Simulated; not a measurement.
# Magnetic order in a calculation of CoCu₂SnSe₄

CoCu₂SnSe₄, tetragonal, space group I4̄ (No. 82). Collinear spins, PBE+U. Arrows show the moments; their direction in space is only a way to draw them. Other atoms are drawn small. Thin lines mark a cell that repeats in the calculation.

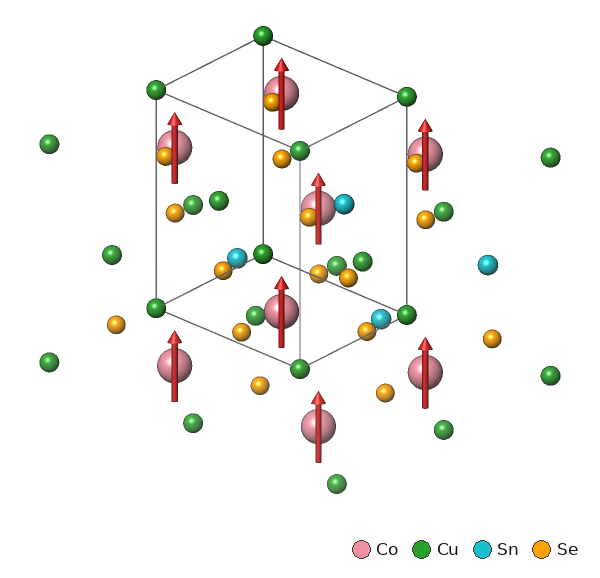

The Co atoms carry 2.27 μB each, as the program attributes them to the atoms. The cell that ran holds one such atom, so the moments of all Co atoms are parallel by construction. One run doesn't tell whether another order has a lower energy.

Cost of the run (SCF, PBE+U, spin-polarised, CoCu2SnSe4, 8 atoms, k-mesh 6×6×6, cutoff 420 eV): 66 s of wall time on 4 threads of Arm Neoverse V2, shared host.
